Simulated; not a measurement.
HfSnO$_{4}$: geometry relaxation (part 1 of 3)

- system: HfSnO$_{4}$ (Pban, 12 atoms in the cell)
- method: DFT r2SCAN, scalar-relativistic, plane waves, PAW, no spin polarisation

The structure derives from a Materials Project entry. It belongs to a series of runs on one base structure; here: 2 of 4 Hf sites taken by Sn, cell and atoms relaxed. Figures and captions count atoms from 1; the log counts them from 0 in places.

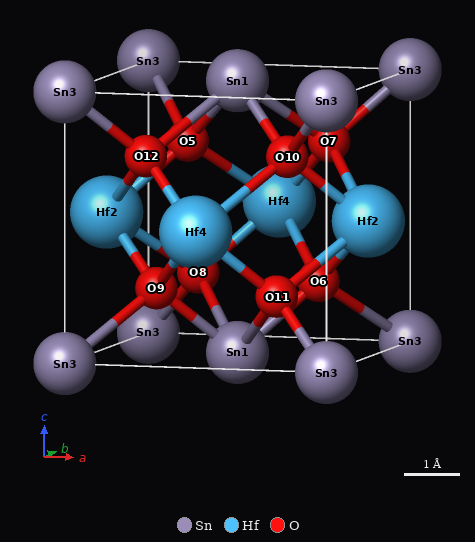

Fig. 1: The starting structure (ball-and-stick view of the cell of the calculation, set on other vectors, seen slightly off an axis; atoms are numbered from 1 in the order of the input). An atom can appear more than once, as a periodic image.

The input:
```yaml
crystal:
  lattice:
    - [3.5631150706, -3.5631150706, 0.0]
    - [3.5631150706, 3.5631150706, 0.0]
    - [0.0, 0.0, 5.3146671606]
  atoms:
    - { symbol: Sn, position: [0.0, 0.5, 0.5] }
    - { symbol: Hf, position: [0.5, 0.0, 0.5] }
    - { symbol: Sn, position: [0.0, 0.0, 0.0] }
    - { symbol: Hf, position: [0.5, 0.5, 0.0] }
    - { symbol: O, position: [0.75, 0.25, 0.6867144972] }
    - { symbol: O, position: [0.25, 0.75, 0.6867144972] }
    - { symbol: O, position: [0.75, 0.75, 0.8132855028] }
    - { symbol: O, position: [0.25, 0.25, 0.8132855028] }
    - { symbol: O, position: [0.25, 0.25, 0.3132855028] }
    - { symbol: O, position: [0.75, 0.75, 0.3132855028] }
    - { symbol: O, position: [0.25, 0.75, 0.1867144972] }
    - { symbol: O, position: [0.75, 0.25, 0.1867144972] }
basis:
  ecutwfc: 500
kpoints:
  mp_grid: { grid: [6, 6, 6] }
hamiltonian:
  xc: r2scan
scf:
  occupations: { method: gaussian, width: 0.02 }
output:
  forces: true
  stress: true
  eigenvalues: true
  write_density: true
  write_potential: true
  elf: true
  volumetric_format: npy
relax:
  adjacent_minimum: "off"
  f_tol: 0.015
  max_steps: 60
  cell: { stress_tol: 0.15 }
```

Launch command:
```bash
dft run input.yaml --threads 2 --pin off --max-ram 5120MiB --backend cpu --events-out ev --progress --plain --runs-dir out
```

Output:
```
Engine: dft, x86_64-unknown-linux-gnu
Pseudopotentials: kind: paw
Pseudopotential: Sn, paw, valence charge 14, recommended cutoff 500 eV (meta_gga), Sn.paw
Pseudopotential: Hf, paw, valence charge 26, recommended cutoff 500 eV (meta_gga), Hf.paw
Pseudopotential: O, paw, valence charge 6, recommended cutoff 500 eV (meta_gga), O.paw
Functional definition: r2SCAN
  parameter k0 = 0.174
  parameter k1 = 0.065
  parameter a1 = 4.9479
  exchange = r2scan_x(k0 = k0, k1 = k1, a1 = a1)
  correlation = r2scan_c
Crystal: 12 atoms, lattice volume = 134.948 Å³
Basis set: ecut = 500 eV, 3439 PW (Γ), exchange–correlation on 160×160×160 points (64 copies of the dense FFT grid, shifted against one another)
Bands: 77, of which v1, the nominal top of the filled ones, is band 64 counted from 1 (63 counted from 0)
Symmetry: 8 space group operations
Space group: Pban (ITA 50), of the structure as read, at distance tolerance 5.1e-5 Å
k-points: 64 of 216
Non-local potential: Sn, projectors of the file, l = 0: 2, l = 1: 2, l = 2: 2, l = 3: 2
Non-local potential: Hf, projectors of the file, l = 0: 3, l = 1: 2, l = 2: 2, l = 3: 3
Non-local potential: O, projectors of the file, l = 0: 2, l = 1: 2, l = 2: 1
PAW form: soft (Blöchl's): semilocal exchange-correlation on the pseudo side does not see the compensation charge
PAW frozen core: Sn, regenerated for the run's functional (the file was generated under x = pbe(κ = 0.804, μ = 0.2195149727645171), c = pbe(β = 0.06672455060314922))
PAW frozen core: Hf, regenerated for the run's functional (the file was generated under x = pbe(κ = 0.804, μ = 0.2195149727645171), c = pbe(β = 0.06672455060314922))
PAW frozen core: O, regenerated for the run's functional (the file was generated under x = pbe(κ = 0.804, μ = 0.2195149727645171), c = pbe(β = 0.06672455060314922))
PAW one-centre angular grid: Sn, 590 points (default); XC on 249 of its mesh's 2787 points in the sphere
PAW one-centre angular grid: Hf, 974 points (default); XC on 160 Gauss nodes
PAW one-centre angular grid: O, 302 points (default); XC on 160 Gauss nodes
Initial density: superposition of atomic densities (neutral atoms: chi_scale 0, normalization atom), corrected by the library's trained network
Initial wavefunctions: pseudopotential atomic-orbital guess
Functional: x = r2scan, c = r2scan; τ floored in thin density (d = 2e-4 eV/Å³)
SCF iter   1: F=—  HF=-48103.539979 eV  |F-HF|=—  |Δ(HF+E_count)|=         —  Δρ=1.16e-2  dr2=1.52e-1  dr2_τ=6.96e-1  ethr=1.77e-3  ⟨swp⟩=6.0  Hψ=17584  notcnv=0  defer=36
preconditioner: auto → Resta (q_TF=auto, 2.704 Å⁻¹)  ε∞=4.4  [insulator: Δε(μ)=3.462 eV  Ē_g=19.425 eV  σ=0.020 eV  W_gap=1.00  n_scr=40 (ndim 8)  ℏωp=35.6 eV  f_vac=0.042  D(μ)=0.00/eV (n_scr^D=0)  ε∞_Penn≈4.4]
SCF iter   2: F=—  HF=-48103.757467 eV  |F-HF|=—  |Δ(HF+E_count)|=   2.17e-1  Δρ=6.35e-3  dr2=3.55e-2  dr2_τ=4.07e-3  ethr=1.19e-4  ⟨swp⟩=2.0  Hψ=10188  notcnv=0  defer=439
SCF iter   3: F=—  HF=-48103.756062 eV  |F-HF|=—  |Δ(HF+E_count)|=   1.41e-3  Δρ=3.20e-3  dr2=5.55e-3  dr2_τ=1.02e-3  ethr=2.77e-5  ⟨swp⟩=2.0  Hψ=7314  notcnv=0  defer=439
SCF iter   4: F=—  HF=-48103.755431 eV  |F-HF|=—  |Δ(HF+E_count)|=   6.30e-4  Δρ=8.43e-4  dr2=6.52e-4  dr2_τ=1.33e-4  ethr=4.34e-6  ⟨swp⟩=2.0  Hψ=8693  notcnv=0  defer=439
SCF iter   5: F=—  HF=-48103.755407 eV  |F-HF|=—  |Δ(HF+E_count)|=   2.44e-5  Δρ=1.79e-4  dr2=2.56e-5  dr2_τ=3.43e-6  ethr=5.09e-7  ⟨swp⟩=2.0  Hψ=7963  notcnv=0  defer=439
SCF iter   6: F=—  HF=-48103.755420 eV  |F-HF|=—  |Δ(HF+E_count)|=   1.28e-5  Δρ=2.85e-5  dr2=7.01e-7  dr2_τ=9.30e-8  ethr=2.00e-8  ⟨swp⟩=2.0  Hψ=7752  notcnv=0  defer=439
SCF iter   7: F=-48103.755420 eV  HF=-48103.755420 eV  |F-HF|=9.28e-9  |Δ(HF+E_count)|=   2.45e-7  Δρ=5.57e-6  dr2=4.63e-8  dr2_τ=2.27e-9  ethr=7.81e-11  ⟨swp⟩=15.0  Hψ=38442  notcnv=0
SCF 1 converged in 7 iterations: F = -48103.755420 eV  dr2 = 4.63e-8
  greatest PAW one-centre occupation: 0.999 electrons in one spin orbital (limit 2), on the Hf atom at site 3 (counted from 0), in its partial waves of l = 3
relax step   1: F+E_penalty+E_count = -48103.75541995 eV  Δ(F+E_penalty+E_count) = +0.000e0 eV  max|allowed force component| = 4.113e-1 eV/Å  Δτ_max = 0.0000 Å  P = +0.131 GPa  Ω = 134.948 Å³  (7 SCF iters, dr2 threshold 1.00e-7 eV, accepted)
Crystal: 12 atoms, lattice volume = 135.332 Å³
Basis set: ecut = 500 eV, 3463 PW (Γ), exchange–correlation on 160×160×160 points (64 copies of the dense FFT grid, shifted against one another)
Initial density: handed on by an earlier stage of this run
Initial wavefunctions: those handed on with the density
iter 1 solved again at ethr=2.88e-5 eV; its pass at ethr=3.10e-3 eV (dr2=3.69e-2 eV) is discarded
SCF iter   1: F=—  HF=-48103.861308 eV  |F-HF|=—  |Δ(HF+E_count)|=         —  Δρ=7.33e-3  dr2=3.74e-2  dr2_τ=8.48e-1  ethr=2.88e-5  ⟨swp⟩=3.9  Hψ=25315  notcnv=0
preconditioner: auto → Resta (q_TF=auto, 2.703 Å⁻¹)  ε∞=4.4  [insulator: Δε(μ)=3.493 eV  Ē_g=19.306 eV  σ=0.020 eV  W_gap=1.00  n_scr=40 (ndim 8)  ℏωp=35.5 eV  f_vac=0.046  D(μ)=0.00/eV (n_scr^D=0)  ε∞_Penn≈4.4]
SCF iter   2: F=—  HF=-48103.908504 eV  |F-HF|=—  |Δ(HF+E_count)|=   4.72e-2  Δρ=3.70e-3  dr2=1.24e-2  dr2_τ=9.77e-4  ethr=2.88e-5  ⟨swp⟩=3.5  Hψ=9128  notcnv=0
SCF iter   3: F=—  HF=-48103.908123 eV  |F-HF|=—  |Δ(HF+E_count)|=   3.81e-4  Δρ=1.43e-3  dr2=2.01e-3  dr2_τ=3.78e-4  ethr=9.66e-6  ⟨swp⟩=2.5  Hψ=8581  notcnv=0
SCF iter   4: F=—  HF=-48103.907904 eV  |F-HF|=—  |Δ(HF+E_count)|=   2.19e-4  Δρ=4.67e-4  dr2=2.02e-4  dr2_τ=2.90e-5  ethr=1.57e-6  ⟨swp⟩=2.0  Hψ=9702  notcnv=0  defer=3
SCF iter   5: F=—  HF=-48103.908002 eV  |F-HF|=—  |Δ(HF+E_count)|=   9.80e-5  Δρ=2.53e-4  dr2=6.01e-5  dr2_τ=4.91e-6  ethr=1.58e-7  ⟨swp⟩=2.1  Hψ=7403  notcnv=0  defer=3
SCF iter   6: F=—  HF=-48103.908029 eV  |F-HF|=—  |Δ(HF+E_count)|=   2.78e-5  Δρ=9.66e-5  dr2=9.22e-6  dr2_τ=1.68e-6  ethr=4.70e-8  ⟨swp⟩=2.0  Hψ=9017  notcnv=0  defer=3
SCF iter   7: F=-48103.908027 eV  HF=-48103.908026 eV  |F-HF|=5.95e-7  |Δ(HF+E_count)|=   3.49e-6  Δρ=4.03e-5  dr2=9.59e-7  dr2_τ=1.08e-7  ethr=9.37e-10  ⟨swp⟩=10.1  Hψ=40811  notcnv=0
SCF 2 converged in 7 iterations: F = -48103.908027 eV  dr2 = 9.59e-7
relax step   2: F+E_penalty+E_count = -48103.90802659 eV  Δ(F+E_penalty+E_count) = -1.526e-1 eV  max|allowed force component| = 4.371e-1 eV/Å  Δτ_max = 0.0498 Å  P = -0.324 GPa  Ω = 135.332 Å³  energy of the carried Pulay correction = -2.020e-4 eV  (7 SCF iters, dr2 threshold 1.20e-6 eV, accepted)
Crystal: 12 atoms, lattice volume = 133.463 Å³
Basis set: ecut = 500 eV, 3399 PW (Γ), exchange–correlation on 160×160×160 points (64 copies of the dense FFT grid, shifted against one another)
iter 1 solved again at ethr=4.06e-4 eV; its pass at ethr=3.10e-3 eV (dr2=5.20e-1 eV) is discarded
SCF iter   1: F=—  HF=-48103.431836 eV  |F-HF|=—  |Δ(HF+E_count)|=         —  Δρ=2.45e-2  dr2=5.20e-1  dr2_τ=7.62e0  ethr=4.06e-4  ⟨swp⟩=2.6  Hψ=24414  notcnv=0
preconditioner: auto → Resta (q_TF=auto, 2.709 Å⁻¹)  ε∞=4.4  [insulator: Δε(μ)=4.222 eV  Ē_g=19.405 eV  σ=0.020 eV  W_gap=1.00  n_scr=40 (ndim 8)  ℏωp=35.8 eV  f_vac=0.037  D(μ)=0.00/eV (n_scr^D=0)  ε∞_Penn≈4.4]
SCF iter   2: F=—  HF=-48103.606317 eV  |F-HF|=—  |Δ(HF+E_count)|=   1.74e-1  Δρ=1.11e-2  dr2=1.00e-1  dr2_τ=1.64e-2  ethr=4.06e-4  ⟨swp⟩=3.3  Hψ=9347  notcnv=0  defer=5
SCF iter   3: F=—  HF=-48103.615173 eV  |F-HF|=—  |Δ(HF+E_count)|=   8.86e-3  Δρ=4.35e-3  dr2=2.25e-2  dr2_τ=2.53e-3  ethr=7.83e-5  ⟨swp⟩=2.8  Hψ=8279  notcnv=0  defer=15
SCF iter   4: F=—  HF=-48103.615125 eV  |F-HF|=—  |Δ(HF+E_count)|=   4.77e-5  Δρ=1.28e-3  dr2=2.23e-3  dr2_τ=1.46e-4  ethr=1.76e-5  ⟨swp⟩=2.9  Hψ=9856  notcnv=0  defer=15
SCF iter   5: F=—  HF=-48103.615364 eV  |F-HF|=—  |Δ(HF+E_count)|=   2.39e-4  Δρ=6.00e-4  dr2=4.26e-4  dr2_τ=2.68e-5  ethr=1.74e-6  ⟨swp⟩=2.0  Hψ=8571  notcnv=0  defer=18
SCF iter   6: F=—  HF=-48103.615440 eV  |F-HF|=—  |Δ(HF+E_count)|=   7.53e-5  Δρ=2.00e-4  dr2=3.11e-5  dr2_τ=4.10e-6  ethr=3.33e-7  ⟨swp⟩=2.0  Hψ=8097  notcnv=0  defer=18
SCF iter   7: F=—  HF=-48103.615447 eV  |F-HF|=—  |Δ(HF+E_count)|=   6.77e-6  Δρ=6.04e-5  dr2=4.33e-6  dr2_τ=2.21e-7  ethr=2.43e-8  ⟨swp⟩=2.0  Hψ=8973  notcnv=0  defer=18
SCF iter   8: F=-48103.615448 eV  HF=-48103.615448 eV  |F-HF|=6.44e-9  |Δ(HF+E_count)|=   1.63e-6  Δρ=9.69e-6  dr2=9.13e-8  dr2_τ=1.10e-8  ethr=9.37e-10  ⟨swp⟩=12.8  Hψ=47393  notcnv=0
SCF 3 converged in 8 iterations: F = -48103.615448 eV  dr2 = 9.13e-8
relax step   3: F+E_penalty+E_count = -48103.61544818 eV  Δ(F+E_penalty+E_count) = +2.926e-1 eV  max|allowed force component| = 1.533e0 eV/Å  Δτ_max = 0.1496 Å  P = +6.896 GPa  Ω = 133.463 Å³  energy of the carried Pulay correction = +7.864e-4 eV  (8 SCF iters, dr2 threshold 1.20e-6 eV, rejected (line search))
Crystal: 12 atoms, lattice volume = 135.630 Å³
Basis set: ecut = 500 eV, 3459 PW (Γ), exchange–correlation on 160×160×160 points (64 copies of the dense FFT grid, shifted against one another)
iter 1 solved again at ethr=1.27e-4 eV; its pass at ethr=3.10e-3 eV (dr2=1.62e-1 eV) is discarded
SCF iter   1: F=—  HF=-48103.889420 eV  |F-HF|=—  |Δ(HF+E_count)|=         —  Δρ=1.43e-2  dr2=1.62e-1  dr2_τ=2.70e0  ethr=1.27e-4  ⟨swp⟩=3.4  Hψ=22949  notcnv=0
preconditioner: auto → Resta (q_TF=auto, 2.702 Å⁻¹)  ε∞=4.4  [insulator: Δε(μ)=3.555 eV  Ē_g=19.200 eV  σ=0.020 eV  W_gap=1.00  n_scr=40 (ndim 8)  ℏωp=35.5 eV  f_vac=0.048  D(μ)=0.00/eV (n_scr^D=0)  ε∞_Penn≈4.4]
SCF iter   2: F=—  HF=-48104.046603 eV  |F-HF|=—  |Δ(HF+E_count)|=   1.57e-1  Δρ=6.36e-3  dr2=3.27e-2  dr2_τ=4.12e-3  ethr=1.27e-4  ⟨swp⟩=3.0  Hψ=9015  notcnv=0
SCF iter   3: F=—  HF=-48104.048175 eV  |F-HF|=—  |Δ(HF+E_count)|=   1.57e-3  Δρ=2.04e-3  dr2=4.44e-3  dr2_τ=5.06e-4  ethr=2.55e-5  ⟨swp⟩=2.4  Hψ=8219  notcnv=0
SCF iter   4: F=—  HF=-48104.048899 eV  |F-HF|=—  |Δ(HF+E_count)|=   7.24e-4  Δρ=7.79e-4  dr2=6.78e-4  dr2_τ=7.40e-5  ethr=3.47e-6  ⟨swp⟩=2.2  Hψ=9874  notcnv=0  defer=7
SCF iter   5: F=—  HF=-48104.048756 eV  |F-HF|=—  |Δ(HF+E_count)|=   1.43e-4  Δρ=3.63e-4  dr2=1.15e-4  dr2_τ=8.61e-6  ethr=5.29e-7  ⟨swp⟩=2.0  Hψ=8965  notcnv=0  defer=7
SCF iter   6: F=—  HF=-48104.048786 eV  |F-HF|=—  |Δ(HF+E_count)|=   3.06e-5  Δρ=8.44e-5  dr2=1.08e-5  dr2_τ=6.62e-7  ethr=8.97e-8  ⟨swp⟩=2.0  Hψ=7645  notcnv=0  defer=7
SCF iter   7: F=—  HF=-48104.048788 eV  |F-HF|=—  |Δ(HF+E_count)|=   1.06e-6  Δρ=4.22e-5  dr2=1.42e-6  dr2_τ=1.98e-7  ethr=8.47e-9  ⟨swp⟩=2.0  Hψ=7910  notcnv=0  defer=7
SCF iter   8: F=—  HF=-48104.048788 eV  |F-HF|=—  |Δ(HF+E_count)|=   8.46e-8  Δρ=1.17e-5  dr2=7.98e-8  dr2_τ=1.18e-8  ethr=1.11e-9  ⟨swp⟩=2.0  Hψ=7720  notcnv=0  defer=7
SCF iter   9: F=—  HF=-48104.048788 eV  |F-HF|=—  |Δ(HF+E_count)|=   8.38e-8  Δρ=2.24e-6  dr2=3.86e-9  dr2_τ=5.33e-10  ethr=6.24e-11  ⟨swp⟩=2.0  Hψ=7865  notcnv=0  defer=7
SCF iter  10: F=-48104.048788 eV  HF=-48104.048788 eV  |F-HF|=1.46e-10  |Δ(HF+E_count)|=   3.27e-9  Δρ=3.19e-7  dr2=1.14e-10  dr2_τ=8.95e-12  ethr=1.00e-12  ⟨swp⟩=9.8  Hψ=29920  notcnv=0
the search or the solves at the SCF's close seem to have found levels that the self-consistency loop had missed (the run counts 2). By its estimate they hold under 1e-12 electrons; where the run keeps them, the occupations were computed again with them
SCF 4 converged in 10 iterations: F = -48104.048788 eV  dr2 = 1.14e-10
relax step   4: F+E_penalty+E_count = -48104.04878772 eV  Δ(F+E_penalty+E_count) = -1.408e-1 eV  max|allowed force component| = 1.277e-1 eV/Å  Δτ_max = 0.0729 Å  P = -1.258 GPa  Ω = 135.630 Å³  energy of the carried Pulay correction = -3.583e-4 eV  (10 SCF iters, accepted)
Crystal: 12 atoms, lattice volume = 134.313 Å³
Basis set: ecut = 500 eV, 3403 PW (Γ), exchange–correlation on 160×160×160 points (64 copies of the dense FFT grid, shifted against one another)
iter 1 solved again at ethr=1.97e-5 eV; its pass at ethr=3.10e-3 eV (dr2=2.52e-2 eV) is discarded
SCF iter   1: F=—  HF=-48104.084191 eV  |F-HF|=—  |Δ(HF+E_count)|=         —  Δρ=6.40e-3  dr2=2.57e-2  dr2_τ=5.10e-1  ethr=1.97e-5  ⟨swp⟩=3.5  Hψ=23941  notcnv=0  defer=1
preconditioner: auto → Resta (q_TF=auto, 2.706 Å⁻¹)  ε∞=4.4  [insulator: Δε(μ)=3.671 eV  Ē_g=19.312 eV  σ=0.020 eV  W_gap=1.00  n_scr=40 (ndim 8)  ℏωp=35.7 eV  f_vac=0.044  D(μ)=0.00/eV (n_scr^D=0)  ε∞_Penn≈4.4]
SCF iter   2: F=—  HF=-48104.077680 eV  |F-HF|=—  |Δ(HF+E_count)|=   6.51e-3  Δρ=3.42e-3  dr2=9.06e-3  dr2_τ=8.66e-4  ethr=1.97e-5  ⟨swp⟩=2.6  Hψ=9470  notcnv=0  defer=7
SCF iter   3: F=—  HF=-48104.077770 eV  |F-HF|=—  |Δ(HF+E_count)|=   9.06e-5  Δρ=7.62e-4  dr2=4.39e-4  dr2_τ=1.23e-4  ethr=7.08e-6  ⟨swp⟩=2.6  Hψ=8332  notcnv=0  defer=7
SCF iter   4: F=—  HF=-48104.078160 eV  |F-HF|=—  |Δ(HF+E_count)|=   3.89e-4  Δρ=3.28e-4  dr2=7.73e-5  dr2_τ=1.00e-5  ethr=3.43e-7  ⟨swp⟩=2.0  Hψ=8902  notcnv=0  defer=7
SCF iter   5: F=—  HF=-48104.078188 eV  |F-HF|=—  |Δ(HF+E_count)|=   2.85e-5  Δρ=2.17e-4  dr2=3.38e-5  dr2_τ=3.94e-6  ethr=6.04e-8  ⟨swp⟩=2.0  Hψ=8246  notcnv=0  defer=7
SCF iter   6: F=—  HF=-48104.078213 eV  |F-HF|=—  |Δ(HF+E_count)|=   2.54e-5  Δρ=8.90e-5  dr2=4.77e-6  dr2_τ=7.78e-7  ethr=2.64e-8  ⟨swp⟩=2.0  Hψ=8889  notcnv=0  defer=7
SCF iter   7: F=-48104.078216 eV  HF=-48104.078216 eV  |F-HF|=5.08e-7  |Δ(HF+E_count)|=   2.38e-6  Δρ=3.87e-5  dr2=7.75e-7  dr2_τ=9.44e-8  ethr=9.37e-10  ⟨swp⟩=13.2  Hψ=46493  notcnv=0
SCF 5 converged in 7 iterations: F = -48104.078216 eV  dr2 = 7.75e-7
```

Cost: the r2SCAN cell relaxation behind this (12 atoms in its input) took 5.3 min of wall time on 2 threads of Intel Xeon Platinum 8124M (Skylake/Cascade Lake), with a peak memory of 1.2 GiB. The host was shared, so the time is rough. The program was a development build.
